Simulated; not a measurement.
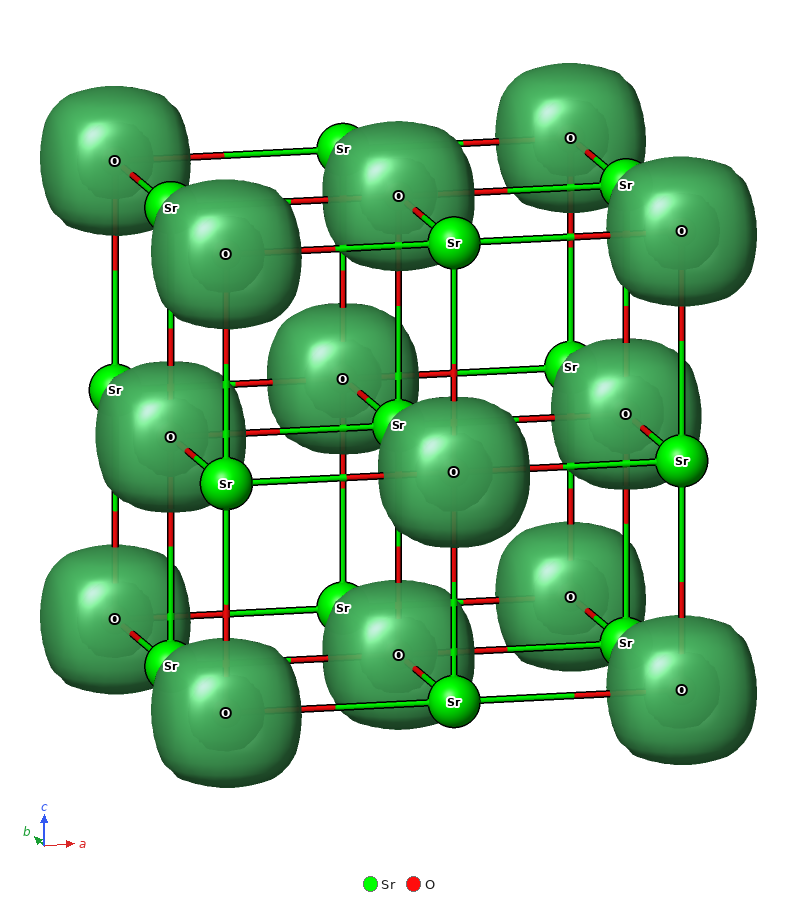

*SrO. Isosurface of the ELF at 0.75 (green), seen slightly off an axis. Core shells and regions of very low density are left out. Sticks mark near contacts.*

Space group Fm-3m; computed pressure about 2 GPa in this cell.

The calculation used an electronic-structure code, DFT, r2SCAN, PAW with the program's default frozen-core files, scalar-relativistic; relaxation of cell and atoms.

In a PAW calculation such maps are meaningful between the atoms, not at the nuclei.

```
Sr O
1.0
     5.12473    0.00000    0.00000
     0.00000    5.12473    0.00000
     0.00000    0.00000    5.12473
Sr O
4 4
Direct
  0.00000 0.00000 0.50000
  0.50000 0.00000 0.00000
  0.50000 0.50000 0.50000
  0.00000 0.50000 0.00000
  0.50000 0.00000 0.50000
  0.00000 0.00000 0.00000
  0.00000 0.50000 0.50000
  0.50000 0.50000 0.00000
```

What do the ELF domains correspond to?

At this value the surface marks out four regions wrapped around O (the valence shell of each), counted in one cell of 8 atoms. Any copies at cell faces, edges or corners count once.

Values along the shortest contacts:
Sr–O (2.56 Å): the ELF is about 0.10 at the midpoint (a largely ionic contact).

Metal or insulator at this level of theory?

It is gapped, with a Kohn–Sham gap of 3.8 eV on the k-point mesh, an upper bound to the gap of this method.

The r2SCAN relaxation behind this (2 atoms in its input) took 9.6 s (wall time) on one thread of Arm Neoverse V2, with a peak memory of 0.37 GiB. The command was `dft run input.yaml --threads 1 --pin off --max-ram 3072MiB --backend cpu --events-out ev --progress --plain --runs-dir out`. The host was shared with other jobs. The program was a development build.
